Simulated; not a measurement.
# Charge state −1 of H_S in MgSc2S4 (Fd-3m), part 2 of 2

Wanted: the geometry of H_S at charge −1 in MgSc2S4 (Fd-3m), and the states that it brings. We take a cell of 56 host atoms with 1 S taken out and 1 H put in.

Plane-wave PAW DFT, PBEsol; relaxation and single points of a defect supercell at fixed charge in a uniform background.

So far: The structure; Relaxation, PBEsol.

## 3. Levels and charges at this geometry

Level of this step: plane-wave PAW DFT, PBEsol; single point of a charged defect supercell on the structure relaxed with PBEsol.

The relaxed structure is kept and the sampling changed to a 2×2×2 shifted mesh. This run also reports how far each state near the gap is spread.

The sampling is now a 2×2×2 shifted mesh.

qm1.point/input.yaml reads:

```yaml
crystal:
  checkpoint: "../qm1.relax.run"
  host: checkpoint
total_charge: -1
basis:
  ecutwfc: 420
  xc_grid: 2
hamiltonian:
  xc: pbesol
kpoints:
  mp_grid: { grid: [2, 2, 2], shift: [0.5, 0.5, 0.5] }
scf:
  occupations: { method: fermi_dirac, width: 0.01 }
  max_iter: 60
output:
  forces: true
  eigenvalues: true
  charged_corrections:
    epsilon: 6.61
    static_epsilon: 15.67
    defect_position: [0.383083, 0.616917, 0.616917]
  eigenstates: { localisation: true }
  populations: true
  band_densities: [{ bands: [v1, v1] }, { bands: [c1, c1] }]
  write_density: true
  write_potential: true
  volumetric_format: npy
checkpoint:
  read: "../qm1.relax.run"
  write: "../qm1.point.run"
  compress: false
  write_wavefunctions: false
  write_every: 100000
```

Run with:

```
dft run input.yaml --threads 4 --pin off --max-ram 7536MiB --backend cpu --events-out ev --progress --plain --runs-dir out
```

Numbers of over 12 decimals in the logs are rounded to 6 here.

The program printed:

```text
[...]
crystal.checkpoint: the structure is that of <dir>, a `relax` run, at its step 13: its result, under pbesol at a charge of -1 e; 56 atoms read, 0 with a starting moment; crystal.structure_sha256 for this input is
[...]
Crystal: 56 atoms, lattice volume = 1184.527 Å³
Basis set: ecut = 420 eV, 23031 PW (Γ), exchange–correlation on 144×144×144 points (8 copies of the dense FFT grid, shifted against one another)
Bands: 278, of which v1, the nominal top of the filled ones, is band 222 counted from 1 (221 counted from 0)
Symmetry: 1 space group operations
[...]
k-points: 4 of 8 (time reversal used)
[...]
Stability of the state it starts from, as read at its close in the unpolarized treatment: not read negative (Ritz values of 1 − χ₀K, real part plus size of imaginary part, from 1.1 to 1.3, by its mixing steps under no symmetry)
[...]
iter 1 solved again at ethr=3.23e-6 eV; its pass at ethr=3.10e-3 eV (dr2=1.43e-2 eV) is discarded
[...]
SCF iter   7: F=-76616.817590 eV  HF=-76616.817590 eV  |F-HF|=1.64e-8  |Δ(HF+E_count)|=   8.89e-8  Δρ=1.28e-6  dr2=2.90e-8  ethr=2.25e-11  ⟨swp⟩=12.5  Hψ=7241  notcnv=0
SCF 1 converged in 7 iterations: F = -76616.817590 eV  dr2 = 2.90e-8
[...]
SCF converged after 7 iterations
Free energy (F): -76616.817590 eV
[...]
Internal energy: -76616.814521 eV  (E = F + TS)
E sigma→0 (E₀):  -76616.816055 eV
Entropy (-TS):   -0.003069 eV (-0.055 meV/atom)
Fermi energy:    7.702083 eV
[...]
--- Forces (eV/Å), atoms counted from 1 ---
  atom   1  Mg     0.00886974     0.00422794     0.00461029
  atom   2  Mg     0.01422307     0.00612500     0.00650863
  [... 3 atoms left out ...]
  atom   6  Mg     0.01144448    -0.00819003    -0.00858227
  [... 5 atoms left out ...]
  atom  12  Sc    -0.05682234     0.01296148     0.01337238
  atom  13  Sc     0.06034388     0.03312781     0.00377421
  [... 4 atoms left out ...]
  atom  18  Sc     0.06245190     0.00334526     0.03332118
  [... 7 atoms left out ...]
  atom  26  H      0.00909762    -0.01247555    -0.01216304
  [... 2 atoms left out ...]
  atom  29  S     -0.02691767    -0.04438982    -0.00782174
  atom  30  S     -0.03037065    -0.00773459    -0.04167224
  [... 9 atoms left out ...]
  atom  40  S      0.00622437     0.02257322    -0.02106632
  atom  41  S      0.00740830     0.00268005     0.00074300
  [... 13 atoms left out ...]
  atom  55  S      0.00736815    -0.01862232     0.02309746
  [... 1 atom left out ...]
  max |Σ_I F_I| component: 1.33e-5 eV/Å
--- Charged-cell corrections in eV (Makov–Payne, q = -1.000 e, ε = 6.610 of the electrons, 15.670 with the ions) ---
[...]
E_corr1          = +0.292086  (monopole, q²α_M/2εL)
  F Makov-Payne    = n/a  (the rows are of the electrons' constant alone; dft place-levels tells what screens the charge)
[...]
--- Band table (eV) ---
[...]
[... further k-points left out ...]
--- Löwdin populations: 56 sites ---
  site symbol       q [e]
     0     Mg      8.5833
     1     Mg      8.5896
  [... 3 atoms left out ...]
     5     Mg      8.6091
  [... 5 atoms left out ...]
    11     Sc     10.2193
    12     Sc     10.2203
  [... 4 atoms left out ...]
    17     Sc     10.2203
  [... 7 atoms left out ...]
    25      H      1.4897
  [... 2 atoms left out ...]
    28      S      6.7226
    29      S      6.7226
  [... 9 atoms left out ...]
    39      S      6.7186
    40      S      6.7199
  [... 13 atoms left out ...]
    54      S      6.7187
  [... 1 atom left out ...]
  spilling = 0.005195 (of n_electrons = 444.000000)
--- Band densities, each state counted as filled ---
  window                                       electrons  max residual (eV)  cut levels
  bands: [v1, v1]                               2.000000             2.6e-9           0
  bands: [c1, c1]                               2.000000             4.0e-6           0
```

It took 92 s on 4 threads of Arm Neoverse V2, shared host; peak memory 5.3 GiB.

Under PBEsol at a 2×2×2 shifted mesh the largest force component on this structure is 0.06 eV/Å.

States next to the filling edge at the first k-point, on the run's own zero (eigenstates.tsv). The participation number counts the atoms that a state is spread over, of 56; bands count from 0.

| spin | band | energy (eV) | occupation | participation | largest share on | share |
| --- | --- | --- | --- | --- | --- | --- |
| both | 216 | 5.236 | 2.00 | 34.1 | S35 | 0.05 |
| both | 217 | 5.302 | 2.00 | 26.0 | S31 | 0.09 |
| both | 218 | 5.350 | 2.00 | 29.5 | S29 | 0.07 |
| both | 219 | 5.591 | 2.00 | 32.1 | S32 | 0.06 |
| both | 220 | 5.593 | 2.00 | 31.0 | S32 | 0.06 |
| both | 221 | 7.660 | 1.97 | 37.0 | Sc9 | 0.05 |
| both | 222 | 7.742 | 0.04 | 28.6 | Sc17 | 0.06 |
| both | 223 | 7.764 | 0.00 | 29.2 | Sc20 | 0.06 |
| both | 224 | 7.923 | 0.00 | 28.9 | Sc16 | 0.06 |
| both | 225 | 7.955 | 0.00 | 31.3 | Sc23 | 0.05 |
| both | 226 | 7.965 | 0.00 | 30.5 | Sc14 | 0.06 |

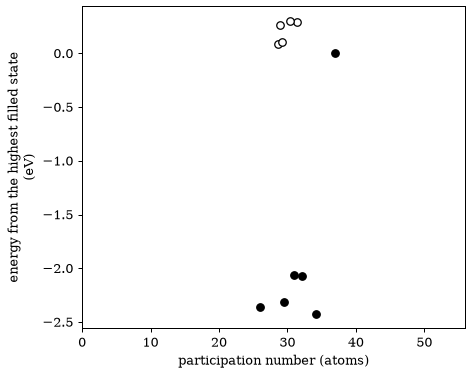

States next to the filling edge at the first k-point: energy against spread. Filled marks are occupied, open marks empty.

Under PBEsol at the first k-point of a 2×2×2 shifted mesh, the highest filled state is spread over 37 of 56 atoms, and the lowest empty one, 0.08 eV above it, is spread over 29 of 56 atoms.

Valence electrons by atom (Löwdin), nearest atoms first, with the excess over far atoms of the same element, which can also hold differences between inequivalent host sites (the log counts sites from 0):

```csv
atom,distance from the centre (Å),electrons,excess
H26,0.05,1.490,-
Mg6,2.10,8.609,0.022
Sc18,2.67,10.220,0.009
Sc13,2.67,10.220,0.009
Sc12,2.71,10.219,0.008
S40,3.42,6.719,0.004
S55,3.42,6.719,0.004
S41,3.43,6.720,0.005
```

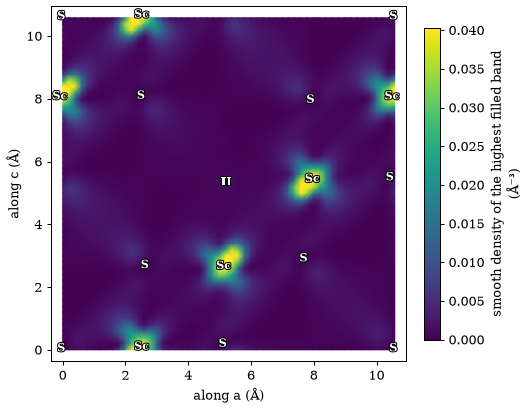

Smooth density of the highest filled band in the ac plane at fractional y = 0.617, through the centre, with atoms of Sc and H and S within 0.45 Å of it.

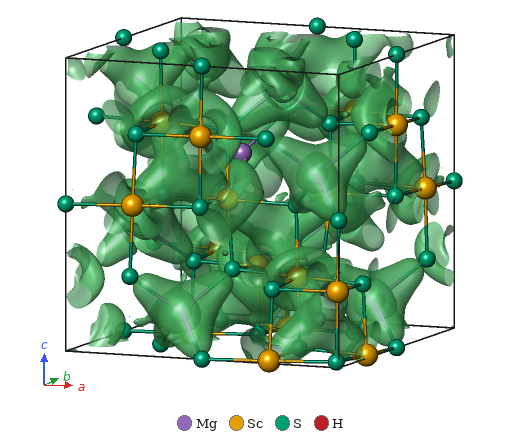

Surface of smooth density of the highest filled band = 0.002 Å⁻³, which holds about 70 % of the integral of its size. Bonds to atoms that aren't drawn are left out.

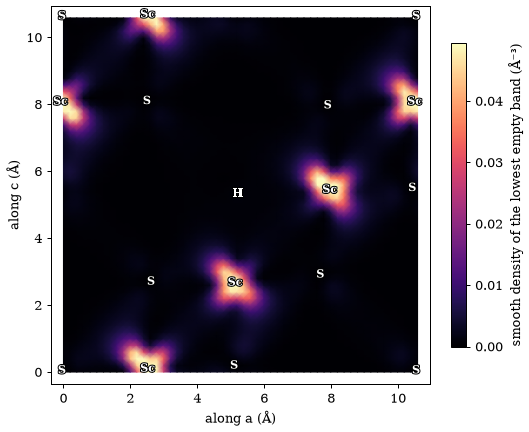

Smooth density of the lowest empty band in the ac plane at fractional y = 0.617, through the centre, with atoms of Sc and H and S within 0.45 Å of it.

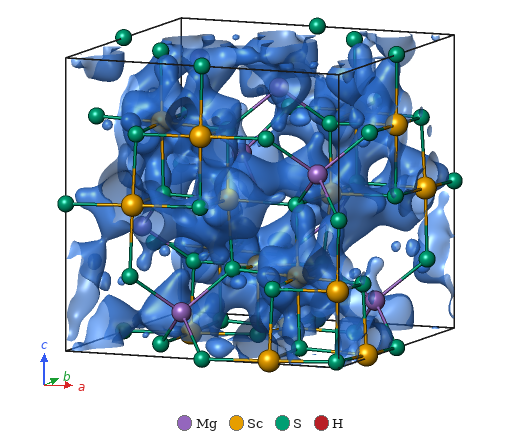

Surface of smooth density of the lowest empty band = 0.0019 Å⁻³, which holds about 70 % of the integral of its size. Bonds to atoms that aren't drawn are left out.

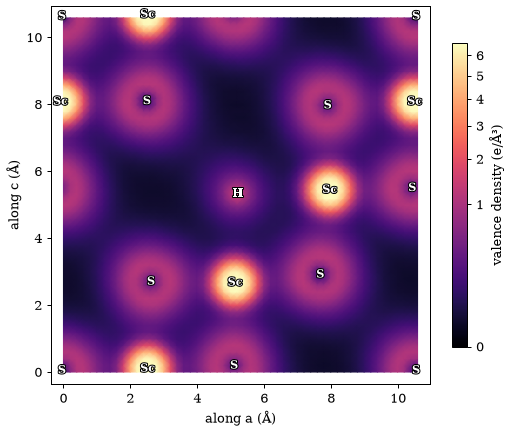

Valence density in the ac plane at fractional y = 0.617, through the centre, with atoms of Sc and H and S within 0.45 Å of it. It is the smooth field of the valence electrons, not physical close to the nuclei. The colour scale is stretched toward low values.

From the caveats of place-levels on the PBEsol run of this state at a 2×2×2 shifted mesh, each cut to its opening words:

- charge −1: it parts from the run at its places by a charge that spreads by about 4.4 Å along one vector (1.8 Å or more is wide), by its potential at epsilon 6.61, taken [...]
- charge −1: a band-filling correction moves a carrier to the host's band edge, which changes its energy by -0.701 eV
- charge −1: its displacements don't fall off away from the defect: farther atoms stand 0.013 Å off the host's places

## 4. Outcome

```yaml
charge: −1
total_moment: none, the run has no spin polarisation
energy_gained_in_the_first_finished_relaxation_of_this_state_as_set_up: 0.73 eV, from the randomly displaced start
largest_displacement_from_the_ideal_sites: 0.34 Å
neighbours_of_h26: Mg 2.07, Sc 2.66, Sc 2.67, Sc 2.76, S 3.43, S 3.46, S 3.46 Å
move_of_h26_off_its_site: 0.05 Å
highest_filled_state_at_the_first_k_point: spread over 37 of 56 atoms
lowest_empty_state_at_the_first_k_point: 0.08 eV above it, spread over 29 of 56 atoms
```

At charge −1 the cell relaxes by 0.73 eV from its start (a figure that depends in part on that start) in its first finished relaxation; after the last one (PBEsol) atoms stand up to 0.34 Å from the ideal sites; at the first k-point the highest filled state is spread over 37 of 56 atoms and the lowest empty one lies 0.08 eV above it. place-levels (PBEsol) holds charge −1 at 0 μB (lowest) and 2 μB (0.06 eV over the lowest), and puts (0/−1) at 1.46 eV (with band filling) (no change of the lowest state) above the valence top, with a gap of 1.46 eV. The energy fell by 0.728 eV from the randomly displaced start; against the sites as typed, Mg6 ends farthest off, by 0.34 Å, once the mean shift is taken out. Against a neutral run at the same places, place-levels reads the difference in charge as wide (4.42 Å where it is widest against the cell, wide from 1.83 Å); the carrier so read can be that of either run. Under PBEsol at a 2×2×2 shifted mesh, the place-levels run that reads this state adds a band-filling term of -0.70 eV, which it does where it finds carriers beyond a band edge of the host. Keep in mind: PBEsol makes the gap too small and tends to spread out bound carriers.

[Logs are printed without paths, hosts, clocks, repeated set-up lines and the standing remarks that a program may print on its own settings, such as how far it seeks lower states.]

[Hosts, paths, dates, database ids (printed as entryN), source tags and the programs' standing remarks are cut or masked in the printed files.]

[A defect's name tells the site on which it was built; relaxed atoms can leave that site.]

[For some hosts the program warned that the k-mesh of the response run may be too coarse for force constants and the static dielectric constant; such warnings are not shown here.]
